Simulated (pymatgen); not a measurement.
# BaGe₂ seen with X-rays and with neutrons

BaGe₂ in the orthorhombic space group Pnma; a = 9.201 Å, b = 6.866 Å and c = 11.734 Å (computed by DFT). The two patterns below are simulations from the same structure, for Cu Kα₁ radiation (1.5406 Å) and neutrons of 2.41 Å (without magnetic scattering). The axis d doesn’t depend on the wavelength, so lines of the same planes stand at the same place.

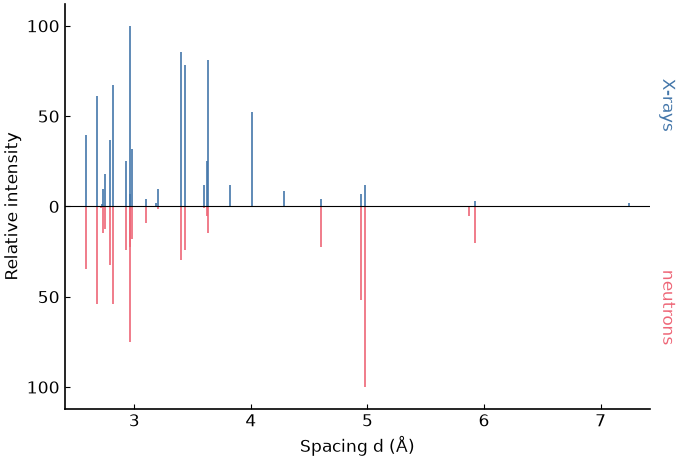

In the range that both cover, (301) (d = 2.967 Å) is the strongest line with X-rays and (111) (d = 4.982 Å) with neutrons. (111) goes from 12 % with X-rays to 100 % with neutrons. (211) goes from 81 % with X-rays to 15 % with neutrons. X-rays scatter from electrons, so Ba with 56 of them outweighs Ge with 32, and the atoms' scattering falls off towards small d. Neutrons scatter from nuclei, without such a fall-off, and with scattering lengths that have nothing to do with the number of electrons: 5.1 fm for Ba and 8.2 fm for Ge. The X-ray pattern was computed with the atoms at rest, the neutron pattern with B factors of 0.9 to 1.1 Å². Both patterns are scaled to their strongest line in the range shown; lines under about 0.5 % are missing. The structure is taken as given: this run doesn't tell whether it is the form that the compound takes at room conditions.

What the underlying runs cost (pymatgen, BaGe2), all on 1 thread of Arm Neoverse V2, shared host:

| run | wall time |
| --- | --- |
| X-ray powder pattern | 1.3 s |
| neutron powder pattern | 1.3 s |
